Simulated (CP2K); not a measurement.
## Energy of Al₃Au along an even scaling of the cell

System: Al₃Au (4 atoms in the cell).
Method: Kohn-Sham DFT of a periodic cell, PBEsol, GTH-PBE with UZH-TZVP basis, no spin polarisation (CP2K 2026.2).

The 6 runs differ only in the geometry, by an even scaling of the cell at fixed fractional positions. The structure derives from a Materials Project entry.

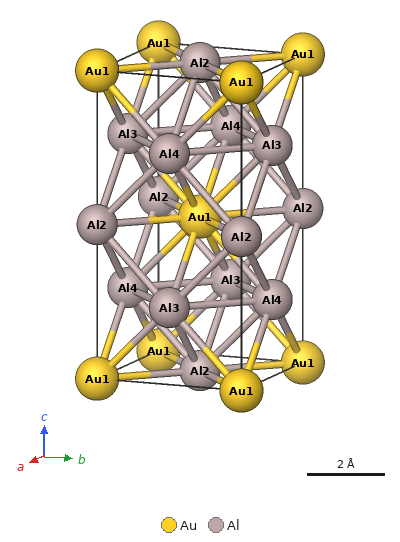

Figure 1. The structure of run 4 (ball-and-stick view of the cell 2 times as large as that of the calculation, set on its symmetry axes, seen slightly off an axis; atoms are numbered from 1 in the order of the input). An atom can appear more than once, as a periodic image.

### Input of run 4
```
&GLOBAL
  PROJECT al3au_eos
  RUN_TYPE ENERGY_FORCE
  PRINT_LEVEL LOW
&END GLOBAL
&FORCE_EVAL
  METHOD QS
  STRESS_TENSOR ANALYTICAL
  &DFT
    BASIS_SET_FILE_NAME BASIS_MOLOPT_UZH
    POTENTIAL_FILE_NAME POTENTIAL_UZH
    WFN_RESTART_FILE_NAME previous-RESTART.kp
    &MGRID
      CUTOFF 500
      REL_CUTOFF 60
      NGRIDS 4
    &END MGRID
    &QS
      METHOD GPW
      EPS_DEFAULT 1.0E-10
    &END QS
    &KPOINTS
      SCHEME MONKHORST-PACK 9 9 9
      GAMMA_CENTERED T
      SYMMETRY T
      SYMMETRY_BACKEND SPGLIB
    &END KPOINTS
    &SCF
      SCF_GUESS RESTART
      EPS_SCF 1.0E-6
      MAX_SCF 100
      ADDED_MOS 17
      CHOLESKY OFF
      EPS_EIGVAL 1.0E-7
      &DIAGONALIZATION ON
        ALGORITHM STANDARD
      &END DIAGONALIZATION
      &MIXING ON
        METHOD BROYDEN_MIXING
        ALPHA 0.4
        BETA 1.5
        NBUFFER 8
      &END MIXING
      &SMEAR ON
        METHOD FERMI_DIRAC
        ELECTRONIC_TEMPERATURE 580.23
      &END SMEAR
    &END SCF
    &XC
      &XC_FUNCTIONAL
        &GGA_X_PBE_SOL
        &END GGA_X_PBE_SOL
        &GGA_C_PBE_SOL
        &END GGA_C_PBE_SOL
      &END XC_FUNCTIONAL
    &END XC
    &PRINT
      &KPOINTS ON
      &END KPOINTS
      &MULLIKEN ON
      &END MULLIKEN
      &MO ON
        ENERGIES T
        OCCUPATION_NUMBERS T
        &EACH
          QS_SCF 0
        &END EACH
        ADD_LAST NUMERIC
      &END MO
    &END PRINT
  &END DFT
  &SUBSYS
    &CELL
      A 4.9987662539 0.0000000000 0.0000000000
      B 1.6727567347 4.7105784112 0.0000000000
      C -3.3357614944 -2.3552892056 2.8832225153
      PERIODIC XYZ
    &END CELL
    &COORD
      SCALED
      Au  0.0000000000 0.0000000000 0.0000000000
      Al  0.5000000000 0.5000000000 0.0000000000
      Al  0.2500000000 0.7500000000 0.5000000000
      Al  0.7500000000 0.2500000000 0.5000000000
    &END COORD
    &KIND Au
      BASIS_SET TZVP-MOLOPT-PBE-GTH-q11
      POTENTIAL GTH-PBE-q11
    &END KIND
    &KIND Al
      BASIS_SET TZVP-MOLOPT-PBE-GTH-q3
      POTENTIAL GTH-PBE-q3
    &END KIND
    &PRINT
      &ATOMIC_COORDINATES ON
      &END ATOMIC_COORDINATES
      &CELL ON
      &END CELL
      &SYMMETRY ON
      &END SYMMETRY
    &END PRINT
  &END SUBSYS
  &PRINT
    &FORCES ON
    &END FORCES
    &STRESS_TENSOR ON
    &END STRESS_TENSOR
  &END PRINT
&END FORCE_EVAL
```

Command:
```bash
OMP_NUM_THREADS=1 mpirun -n 3 cp2k.psmp -i al3au_eos.inp -o al3au_eos.out
```

Lattice vectors (Å) and fractional positions of run 4:
```
   4.998766    0.000000    0.000000
   1.672757    4.710578    0.000000
  -3.335761   -2.355289    2.883223
Au  0.000000  0.000000  0.000000
Al  0.500000  0.500000  0.000000
Al  0.250000  0.750000  0.500000
Al  0.750000  0.250000  0.500000
```

Run 2 differs from it as follows:
```diff
-      A 4.9987662539 0.0000000000 0.0000000000
-      B 1.6727567347 4.7105784112 0.0000000000
-      C -3.3357614944 -2.3552892056 2.8832225153
+      A 4.8987639858 0.0000000000 0.0000000000
+      B 1.6392925840 4.6163414532 0.0000000000
+      C -3.2690282849 -2.3081707267 2.8255425246
```

### Results, with one run withheld

| run | volume per atom (Å³) | free energy per atom, from the lowest run given (meV) | pressure (GPa) |
| --- | --- | --- | --- |
| 1 | 15.642 | 17.78 | 6.85 |
| 2 | 15.974 | ? | ? |
| 3 | 16.307 | 0.00 | 1.89 |
| 4 | 16.973 | 0.66 | −2.06 |
| 5 | 17.306 | 6.70 | −3.73 |
| 6 | 17.638 | 16.02 | −5.21 |

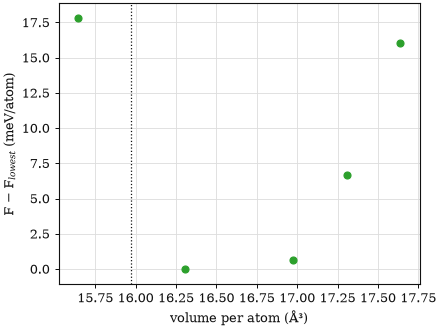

Figure 2. Free energy per atom of the runs given; the dotted line marks run 2.

What should run 2 give?

A cubic polynomial in V^(−2/3) (the Birch–Murnaghan form), fitted to the 5 runs given, misses them by at most 0.01 meV per atom. With x = V^(−2/3) − 0.15277 Å⁻², it reads F = −1.3889 − 840 x + 4.8988e+05 x² + 9.7656e+05 x³ (meV per atom). At run 2 it gives 6.34 meV per atom, and the run itself gives 6.31. The slope of the fit gives a pressure −dF/dV of 4.24 GPa there, and the run prints 4.23 GPa. The fit has its minimum at 16.608 Å³ per atom, where V d²F/dV² gives 99.7 GPa. Cell shape and fractional positions are held, so this is the stiffness under even scaling; the relaxed bulk modulus wasn't computed.

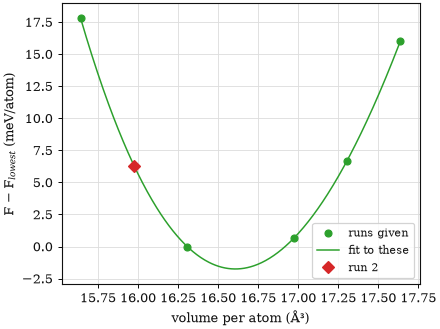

Figure 3. The fit and the withheld run.

### Some lines of the output (run 2)
```
[...]
 CELL| Volume [angstrom^3]:                                            63.897856
 CELL_REF| Volume [angstrom^3]:                                        63.897856
                        Smear method:                                FERMI_DIRAC
  Step     Update method      Time    Convergence         Total energy    Change
  Fermi energy:                                                 0.32544033640984
  Total energy:                                               -39.32126575477240
  Total energy (extrapolated to T->0):                        -39.32107371783955
 MO| E(Fermi):            0.325440 a.u.          8.855682 eV
 MO| Band gap:            0.032155 a.u.          0.874988 eV
```

Notes: Spin–orbit coupling is left out, which matters for Au.

Time and hardware: 6 timed runs behind this (PBEsol single point; inputs of 4 atoms) took 84 s to 1.8 min of wall time each (median 1.7 min), on 3 MPI ranks of Intel Xeon 6975P-C (Granite Rapids). The hosts were shared with other jobs.
